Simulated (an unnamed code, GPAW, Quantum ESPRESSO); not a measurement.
# Angle-resolved view of monolayer ZrHBr, part 2 of 6

Wanted: the bands by layer, the work function or ionisation potential, and valence spectra of monolayer ZrHBr.

unnamed code, Quantum ESPRESSO 7.5 and GPAW 26.7.0; DFT, LDA, plane-wave PAW, default files, scalar-relativistic (the session's first sound run).

So far, work function, upper face (eV): step 3 (relaxation) 3.75.

**4. Layer-resolved bands, DOS and potential**

The main run: bands along the zone's path, the projected DOS and the planar potential.

The input, input.yaml:

```yaml
crystal:
  lattice:
    - [3.4509752348, -3.0e-10, 0.0]
    - [-1.7254876172, 2.9886322213, 0.0]
    - [0.0, 0.0, 21.775042781]
  atoms:
    - { symbol: Br, position: [0.6666666667, 0.3333333333, 0.6478973799] }
    - { symbol: Zr, position: [0.3333333333, 0.6666666667, 0.5640838871] }
    - { symbol: H, position: [0.6666666667, 0.3333333333, 0.5272228849] }
    - { symbol: H, position: [0.3333333333, 0.6666666667, 0.4727771151] }
    - { symbol: Zr, position: [0.6666666667, 0.3333333333, 0.4359161129] }
    - { symbol: Br, position: [0.3333333333, 0.6666666667, 0.3521026201] }
kpoints:
  mp_grid: { grid: [12, 12, 1] }
scf:
  occupations: { method: fermi_dirac, width: 0.05 }
  n_extra_bands: 8
hamiltonian:
  xc: lda
  pseudopotentials: { kind: paw }
output:
  forces: true
  write_potential: true
  volumetric_format: []
  efg: { contact_densities: true }
  dos:
    projected: true
    de: 0.05
    e_range: [-30, 12]
    method: { smearing: { sigma: 0.15, scheme: gaussian } }
  eigenstates:
    kpoints:
      - [0.33333333, 0.33333333, 0.0]
      - [0.31666667, 0.31666667, 0.0]
      - [0.3, 0.3, 0.0]
      - [0.28333333, 0.28333333, 0.0]
      - [0.26666667, 0.26666667, 0.0]
      - [0.25, 0.25, 0.0]
      # [... 40 more points ...]
      - [0.36666667, 0.26666667, 0.0]
      - [0.35, 0.3, 0.0]
    e_range: [-8.0, 4.0]
    unfold:
      supercell_matrix: [[1, 0, 0], [0, 1, 0], [0, 0, 1]]
      layers:
        axis: 3
        edges: [0.168406, 0.448396, 0.448496, 0.551504, 0.551604, 0.831594]
```

Launch:

```console
> dft run input.yaml --threads 8 --pin off --max-ram 14336MiB --backend cpu --events-out ev --progress --plain --runs-dir out
```

Numbers of over 12 decimals in the logs are rounded to 6 here.

Log:

```text
[...]
Crystal: 6 atoms, lattice volume = 224.581 Å³
Basis set: ecut = 420 eV, 4357 PW (Γ)
Bands: 28, of which v1, the nominal top of the filled ones, is band 20 counted from 1 (19 counted from 0)
Symmetry: 12 space group operations
[...]
k-points: 19 of 144
[...]
SCF iter   1: F=—  HF=-13579.458654 eV  |F-HF|=—  |Δ(HF+E_count)|=         —  Δρ=6.68e-3  dr2=1.29e-1  ethr=1.77e-3  ⟨swp⟩=8.6  Hψ=3076  notcnv=0  defer=2
[...]
SCF iter   7: F=-13579.423060 eV  HF=-13579.423060 eV  |F-HF|=1.19e-8  |Δ(HF+E_count)|=   5.40e-7  Δρ=3.58e-6  dr2=2.31e-8  ethr=2.50e-10  ⟨swp⟩=17.8  Hψ=5026  notcnv=0
SCF 1 converged in 7 iterations: F = -13579.423060 eV  dr2 = 2.31e-8
[...]
SCF converged after 7 iterations
Free energy (F): -13579.423060 eV
[...]
Internal energy: -13579.405820 eV  (E = F + TS)
E sigma→0 (E₀):  -13579.414440 eV
Entropy (-TS):   -0.017240 eV (-2.873 meV/atom)
Fermi energy:    2.586475 eV
[...]
--- Forces (eV/Å), atoms counted from 1 ---
  atom   1  Br    -0.00000000    -0.00000000     0.11251570
  atom   2  Zr    -0.00000000    -0.00000000     0.08125197
  atom   3  H     -0.00000000    -0.00000000     0.00897825
  atom   4  H      0.00000000     0.00000000    -0.00897825
  atom   5  Zr     0.00000000     0.00000000    -0.08125197
  atom   6  Br     0.00000000     0.00000000    -0.11251570
  max |Σ_I F_I| component: 8.67e-18 eV/Å
[...]
atom   1  Br V_zz =    +0.744729   η = 0.0000   by run symmetry: allowed
            electrostatic potential = -4901.991169 V   contact ρ = 291865.258061 e/Å³
  atom   2  Zr V_zz =    -0.203105   η = 0.0000   by run symmetry: allowed
            electrostatic potential = -5915.642122 V   contact ρ = 488364.202943 e/Å³
  atom   3  H  V_zz =    +0.359222   η = 0.0000   by run symmetry: allowed
            electrostatic potential = -36.122515 V   contact ρ = 2.754368 e/Å³
  atom   4  H  V_zz =    +0.359222   η = 0.0000   by run symmetry: allowed
            electrostatic potential = -36.122515 V   contact ρ = 2.754368 e/Å³
  atom   5  Zr V_zz =    -0.203105   η = 0.0000   by run symmetry: allowed
            electrostatic potential = -5915.642122 V   contact ρ = 488364.202943 e/Å³
  atom   6  Br V_zz =    +0.744729   η = 0.0000   by run symmetry: allowed
            electrostatic potential = -4901.991169 V   contact ρ = 291865.258061 e/Å³
--- Band table (eV; the first three rows and the last of 19) ---
  k-point 0: bands = [... 16 lower, -1.0025, -1.0025, 1.8132, 2.5772, 2.5772, 3.0913, 3.0913, 4.7047, ... 4 higher]
  k-point 1: bands = [... 16 lower, -1.1004, -1.0580, 1.8070, 2.3614, 2.6074, 2.9778, 3.2002, 4.5283, ... 4 higher]
  k-point 2: bands = [... 16 lower, -1.2312, -1.2127, 1.6316, 1.9625, 2.7490, 2.9662, 3.5260, 4.3587, ... 4 higher]
  k-point 18: bands = [... 16 lower, -2.2133, -2.2133, 0.7070, 2.9215, 3.1538, 4.7852, 4.7852, 4.8305, ... 4 higher]
```

Run time: 3.2 s. Hardware: 8 threads of AMD EPYC 7B13 (Zen 3), shared host; peak memory 0.83 GiB.

Numbers from this step:

| Property | Result |
| --- | --- |
| free energy | -13579.4231 eV |
| energy at zero smearing | -13579.4144 eV |
| Fermi energy | 2.586 eV |
| share of occupied states in no projected shell | 0.0067 of the occupied states in the window |
| DOS at the Fermi level | 1.996 states/eV/cell |

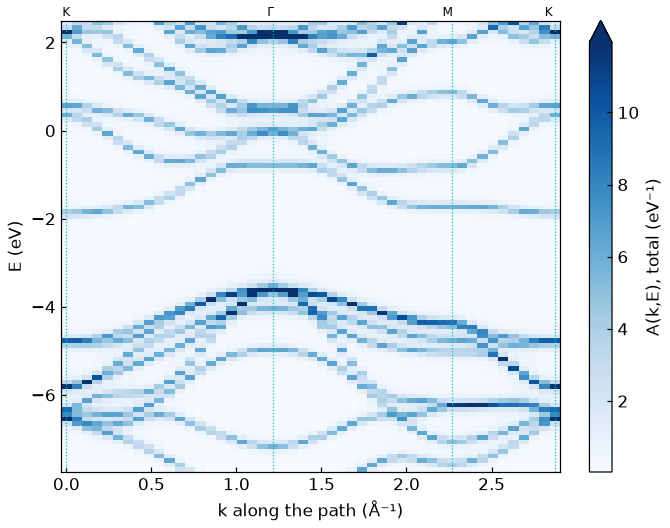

A(k,E), total over k along the path and E. Zero: Fermi level.

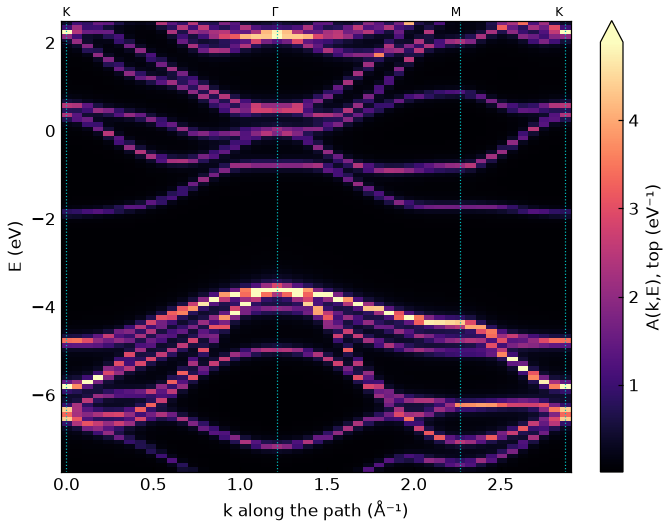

A(k,E), top over k along the path and E. Zero: Fermi level.

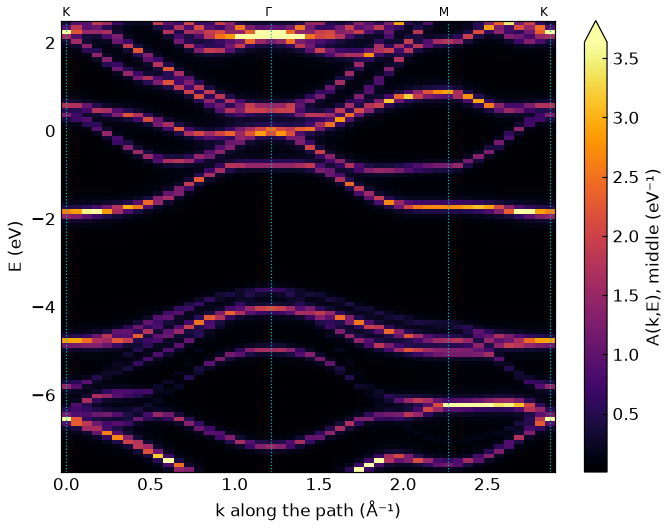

A(k,E), middle over k along the path and E. Zero: Fermi level.

Peaks of A(k,E) at the labelled points: for each region the eleven nearest the zero at most, each over 6 % of that point's highest, and the highest may be left out; weight and spread sum the levels within three half widths or 0.3 eV, so near peaks share levels. Peaks of the spectral function, the first 40 of 65 rows:

```csv
point,weight on,E (eV),A (1/eV),weight near the peak,rms spread of levels (eV)
K,total,-6.54,13.82,4,0.086
K,total,-6.38,11.06,4,0.086
K,total,-5.8,12.92,2,0
K,total,-4.8,12.79,2,0
K,total,-1.88,6.385,1,0
K,total,0.34,6.623,2,0.116
K,total,0.56,6.562,2,0.116
K,total,2.2,16.42,3,0.021
K,top,-6.54,4.396,1.573,0.084
K,top,-6.38,5.158,1.573,0.084
K,top,-5.8,5.652,0.876,0
K,top,-4.8,4.488,0.701,0
K,top,-1.88,1.18,0.184,0
K,top,0.34,2.602,0.764,0.116
K,top,0.56,2.43,0.764,0.116
K,top,2.2,5.847,1.062,0.021
K,middle,-6.54,5.023,0.853,0.042
K,middle,-5.8,1.609,0.247,0
K,middle,-4.8,3.813,0.597,0
K,middle,-1.88,4.02,0.631,0
K,middle,0.34,1.409,0.47,0.115
K,middle,0.56,1.695,0.47,0.115
K,middle,2.2,4.708,0.874,0.022
Γ,total,-7.16,6.37,1,0
Γ,total,-4.98,6.295,1,0
Γ,total,-4.06,6.709,1,0
Γ,total,-3.62,20.24,4,0.026
Γ,total,-0.78,6.344,1,0
Γ,total,0,12.48,2,0
Γ,total,0.5,12.78,2,0
Γ,total,2.12,14.96,4,0.056
Γ,total,2.22,14.74,4,0.056
Γ,top,-7.16,2.354,0.37,0
Γ,top,-4.98,2.34,0.371,0
Γ,top,-4.06,2.146,0.311,0
Γ,top,-3.62,9.782,1.937,0.026
Γ,top,-0.78,2.275,0.359,0
Γ,top,0,3.919,0.626,0
Γ,top,0.5,4.701,0.737,0
Γ,top,2.12,5.121,1.332,0.056
```

The DOS has structure finer than the step of the table below, so its rows give means over 2 eV, whole bins alone (the curve runs from -29.8 to 2.23 eV). Peaks (eV: height): total -27.5: 22.3, -16.9: 7.22, -6.5: 5.74, -4.7: 7.19; Br 4p -6.5: 3.23, -4.7: 4.59; Zr 4d -4.8: 1.44, -1.8: 2.96, -0.8: 3.42, 0.4: 3.45; H 1s -27.8: 0.307, -7.5: 0.761, -6.4: 1.01, -4.7: 1.02; Zr 5s -17.3: 0.357, -7.5: 0.471, -1.7: 0.312, -0.8: 0.136.

* holds the states left over by the projection beside any projected weight of its own. DOS against E, zero at the Fermi level; means over each step; 7 of 8 lines; values in states/eV/cell:

```csv
E (eV),total,Br 4p,Zr 4d,H 1s,Zr 5s,Zr 5p*,Br 4s
-28,5.99,0.0314,0.0209,0.0492,0.0157,0,0.0123
-26,0.00631,1.1e-5,8.2e-6,1.5e-6,3.0e-6,0,0
-24,0,0,0,0,0,0,0
-22,0,0,0,0,0,0,0
-20,0,0,0,0,0,0,0
-18,0.833,0.00591,0.0355,0.00103,0.0881,0.0103,0.691
-16,1.17,0.00484,0.0860,0.00229,0.0289,0.0115,1.03
-14,0,0,0,0,0,0,0
-12,0,0,0,0,0,0,0
-10,0,0,0,0,0,0,0
-8,0.986,0.307,0.162,0.285,0.188,0.0210,0.0221
-6,3.65,2.33,0.671,0.433,0.107,0.0726,0.0367
-4,3.37,2.37,0.593,0.330,0.0144,0.0429,0.0182
-2,0.913,0.0676,0.715,0.00802,0.0702,0.0481,0.00433
0,2.49,0.191,2.15,0.0185,0.0432,0.0891,0.00122
```

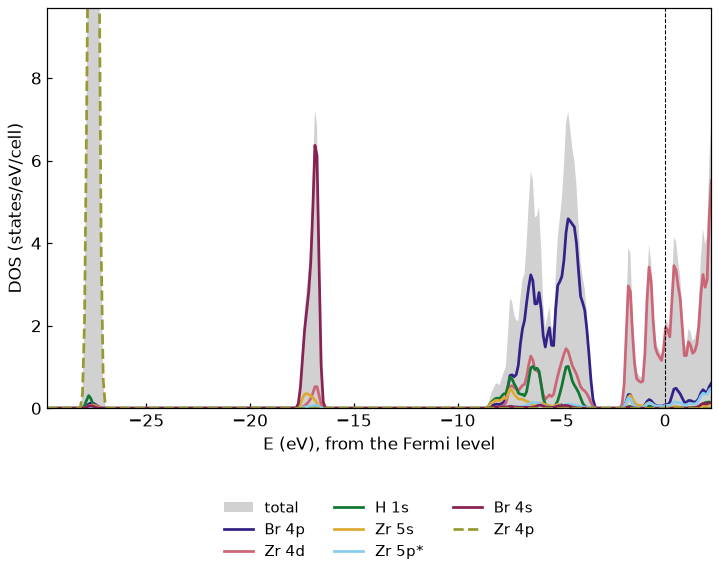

DOS against E. The peaks of deep states run off the scale.

Simulated valence spectra by photon energy, shown to 13 eV, since a deeper line would dwarf them at some energies; the 100 % can be that line's tail at the edge; this run's widths, added to any smearing of the DOS itself: Gaussian 0.2 eV, Lorentzian 0.05 eV plus 0.05 an eV of depth. Intensity against binding energy, zero at the Fermi level; values in % of the maximum within 13 eV:

```csv
binding energy (eV),21.2 eV,40.8 eV,100 eV,1486.7 eV,8047.8 eV
0,20.9,25.3,10.6,11.9,4.80
2,23.5,28.1,13.5,14.8,8.48
4,60.1,58.6,62.1,63.8,64.3
6,58.7,59.2,60.1,58.8,61.2
8,9.45,10.6,11.3,9.41,13.2
10,0.932,1.40,1.69,1.73,2.68
12,-,1.00,1.67,1.67,3.23
```

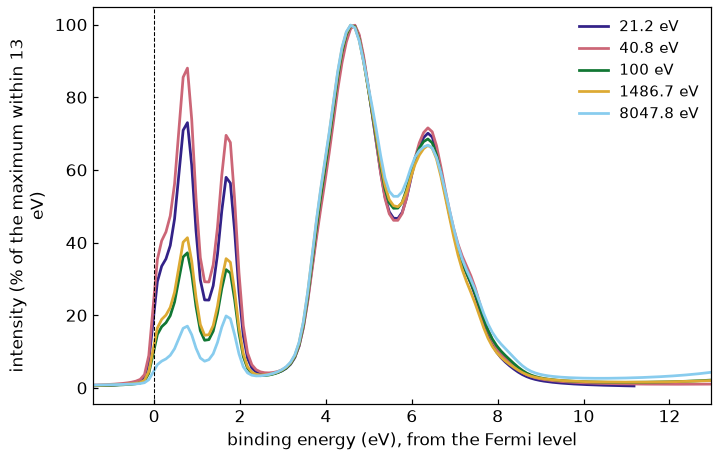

Intensity against binding energy.

Maxima picked by a test of local sharpness, so broad peaks and shoulders can be missing; peaks within 0.45 eV of a curve's cut are left out. Valence peaks, by row:

```csv
photon energy (eV),binding energy (eV),height (% of the maximum within 13 eV),main shell,its share (%)
21.2,6.4,70.15,Br 4p,59.89
21.2,4.65,100,Br 4p,65.7
21.2,1.7,59.2,Zr 4d,91.45
21.2,0.75,74.3,Zr 4d,94.95
40.8,27.55,203.1,Zr 4p,99.27
40.8,16.9,15.51,Br 4s,59.84
40.8,6.4,71.63,Br 4p,51.91
40.8,4.65,100,Br 4p,58.15
40.8,1.7,70.99,Zr 4d,92.77
40.8,0.75,89.59,Zr 4d,95.79
100,27.55,137.2,Zr 4p,98.65
100,16.95,97.86,Br 4s,96.29
100,6.4,68.5,Br 4p,73.91
100,4.6,100,Br 4p,79.92
100,1.7,33.23,Zr 4d,74.66
100,0.75,37.81,Zr 4d,85.51
1487,27.55,281.4,Zr 4p,99.51
1487,16.95,67.49,Br 4s,93.41
1487,6.4,66.8,Br 4p,79.25
1487,4.6,100,Br 4p,83.56
1487,1.7,36.33,Zr 4d,77.51
1487,0.75,42.04,Zr 4d,87.27
8048,27.55,402.5,Zr 4p,99.42
8048,16.95,193.4,Br 4s,97.34
8048,6.4,66.81,Br 4p,86
8048,4.6,100,Br 4p,90.7
8048,1.7,20.17,Zr 4d,36.63
8048,0.75,17.24,Zr 4d,55.86
```

The planar mean, electrostatic potential oscillates, so the rows of the table below give means over windows of 2 Å about each position, cut where the curve ends. Its maxima inside the range that stand out by 2 % of the span (Å: eV): 8.6: -4.48, 10.9: 0.206, 13.2: -4.48. Its minima: 7.7: -13.5, 9.4: -15.9, 12.3: -15.9, 14.1: -13.5.

From the Fermi level. The planar mean, electrostatic potential by z; means over each step:

```csv
z (Å),"planar mean, electrostatic potential (eV)"
0,3.75
2,3.75
4,3.75
6,2.70
8,-8.86
10,-8.82
12,-9.77
14,-8.04
16,3.24
18,3.75
20,3.75
```

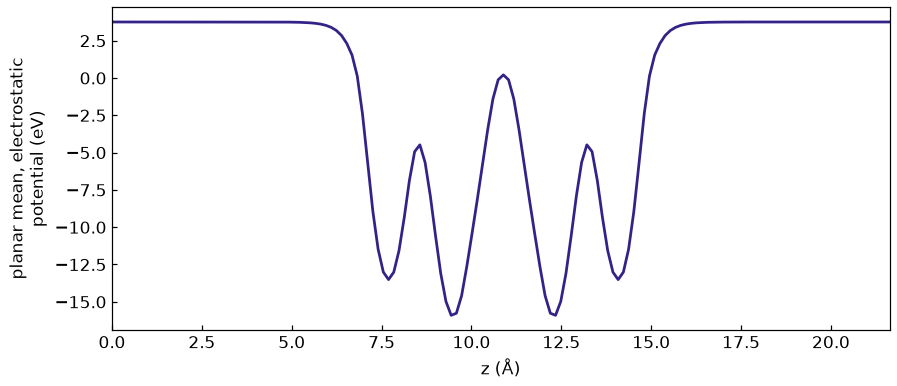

Planar mean, electrostatic potential, plotted against z.

The intensity has structure finer than the step of the table below, so its rows give means over 2 eV, whole bins alone (the curve runs from -29.8 to 1.43 eV). Peaks (eV: height): Br K-beta valence -5.0: 100.0; Br K-beta valence, E along x -4.8: 97.2; Br K-beta valence, E along y -4.8: 97.2; Br K-beta valence, E along z -5.1: 106; Br L3-N1 -17.0: 99.9.

Shapes are the site's partial DOS without matrix elements, which overweights lines from ligand s bands. Table of intensity by emission energy less the core level's binding energy, zero at the Fermi level; means over each step; values in % of the unpolarised maximum:

```csv
emission energy less the core level's binding energy (eV),Br K-beta valence,"Br K-beta valence, E along x","Br K-beta valence, E along y","Br K-beta valence, E along z",Br L3-N1,Zr L-beta2
-28,1.10,1.02,1.02,1.25,1.31,1.12
-26,1.03,0.988,0.988,1.13,1.47,0.915
-24,0.953,0.935,0.935,0.988,2.11,0.744
-22,1.09,1.08,1.08,1.10,4.03,0.935
-20,1.39,1.40,1.40,1.37,11.1,1.63
-18,1.94,1.98,1.98,1.85,56.4,4.65
-16,2.65,2.68,2.68,2.58,58.8,5.40
-14,3.84,3.82,3.82,3.86,11.5,2.84
-12,6.54,6.49,6.49,6.64,4.18,3.39
-10,14.0,13.8,13.8,14.3,2.41,6.71
-8,40.6,40.6,40.6,40.6,2.91,23.9
-6,87.0,85.1,85.1,90.9,3.61,53.4
-4,80.5,81.6,81.6,78.3,2.17,51.3
-2,29.7,30.1,30.1,28.8,0.972,70.6
0,12.2,11.7,11.7,13.1,0.548,65.7
```

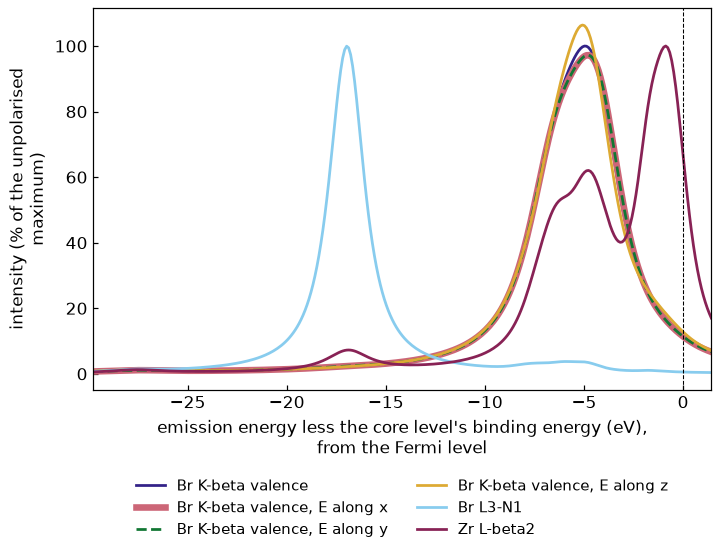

Intensity, plotted against emission energy less the core level's binding energy.

Sums over each group's atoms; left-over states aren't shared out by site. Site centres, by row:

```csv
group,element,shell,occupied states,centre of occupied part (eV),centre up to the window's top (eV)
layer 1,Br,4s,1.819,-16.54,-16.13
layer 1,Br,4p,5.166,-5.387,-4.98
layer 2,Zr,5s,0.5452,-8.7,-8.067
layer 2,Zr,4p,5.869,-27.54,-27.54
layer 2,Zr,4d,3.245,-3.774,-1.44
layer 3,H,1s,1.121,-6.966,-6.608
inner group,H,1s,1.121,-6.966,-6.608
inner group,Zr,5s,0.5452,-8.7,-8.067
inner group,Zr,4p,5.869,-27.54,-27.54
inner group,Zr,4d,3.245,-3.774,-1.44
other layers,Br,4s,1.819,-16.54,-16.13
other layers,Br,4p,5.166,-5.387,-4.98
```

The spectra weight each projected shell by its atomic cross section (Dirac–Hartree–Slater) and angular factor, for unpolarised light with the analyser at 54.7° from the beam. Broadening, on top of any smearing of the DOS itself: a Gaussian of 0.2 eV and a Lorentzian of 0.05 eV plus 0.05 times the binding energy (full widths), Fermi edge at 77 K. Each atom is damped by exp[−depth/(λ cos θ)], θ = 60° from the normal, λ from the universal curve. Curves are cut 10 eV under the photon energy, above any shell that the free atom's threshold puts out of reach, or at the lower edge of the window: 11.2 eV at 21.2 eV, 29.8 eV at 40.8 eV, 29.8 eV at 100 eV, 29.8 eV at 1486.7 eV and 29.8 eV at 8047.8 eV. A star in tables and legends marks shells that hold the states left over by the projection (0.7 % of the filled ones), a stand-in for orbitals that the files don't project on. Dipole terms alone, which is rough above 3 keV; no background, satellites or final-state effects.

How the area divides among the shells (%):

```csv
shell,21.2 eV,40.8 eV,100 eV,1486.7 eV,8047.8 eV
Br 4s,0.0,2.0,21.7,10.9,22.6
Br 4p,49.5,18.7,27.6,21.6,16.3
Zr 4p,0.0,52.0,37.7,58.4,58.1
Zr 4d,45.3,24.4,10.0,8.5,1.5
H 1s,5.1,2.6,2.0,0.0,0.0
```

Regions along c: top from 12.0 to 18.1 Å, middle from 9.8 to 12.0 Å. The top region's edge passes close to a layer, so the weights are only a guide.

States with weight above 0.08 nearest the zero at K of the zone, within the window kept, -7.9 to 2.5 eV (levels that the program groups as degenerate share a row):

```csv
E (eV),"weight, total","weight, top","weight, middle"
-6.55,2.00,0.60,0.79
-6.41,1.00,0.48,0.04
-6.35,1.00,0.49,0.02
-5.80,2.00,0.88,0.25
-4.80,2.00,0.70,0.60
-1.88,1.00,0.18,0.63
0.34,1.00,0.39,0.21
0.57,1.00,0.37,0.26
2.20,2.00,0.72,0.55
2.24,1.00,0.34,0.32
```

States with weight above 0.08 nearest the zero at Γ of the zone, within the window kept, -7.9 to 2.5 eV (levels that the program groups as degenerate share a row):

```csv
E (eV),"weight, total","weight, top","weight, middle"
-7.16,1.00,0.37,0.26
-4.97,1.00,0.37,0.26
-4.06,1.00,0.31,0.38
-3.64,2.00,0.96,0.07
-3.59,2.00,0.97,0.05
-0.77,1.00,0.36,0.28
-0.01,2.00,0.63,0.74
0.51,2.00,0.74,0.52
2.12,2.00,0.69,0.62
2.23,2.00,0.64,0.72
```

States with weight above 0.08 nearest the zero at M of the zone, within the window kept, -7.9 to 2.5 eV (levels that the program groups as degenerate share a row):

```csv
E (eV),"weight, total","weight, top","weight, middle"
-6.26,1.00,0.36,0.27
-6.23,1.00,0.29,0.41
-5.03,1.00,0.31,0.39
-4.75,1.00,0.36,0.28
-4.42,1.00,0.48,0.04
-4.35,1.00,0.49,0.03
-1.72,1.00,0.27,0.46
-0.82,1.00,0.39,0.23
0.85,1.00,0.23,0.55
2.02,1.00,0.36,0.28
```

The largest force component on a free atom is 0.113 eV/Å. The relaxation held a dispersion term that this run leaves out, so the two needn't agree; the term doesn't enter the levels. At the Fermi level the DOS is 2.00 states/eV a cell, and on the broadened curves Zr 4d holds 92 % of the total there.

(Continued in part 3 of 6.)

[Logs are printed without paths, hosts, clocks, repeated set-up lines and the standing remarks that a program may print on its own settings, such as how far it seeks lower states.]

[Hosts, paths, dates, database ids (printed as entryN), source tags and the programs' standing remarks are cut or masked in the printed files.]

[Maps of the electrostatic potential energy from the unnamed code leave out the sawtooth potential of an applied field or a dipole correction, so their vacuum need not be flat; work functions include it.]
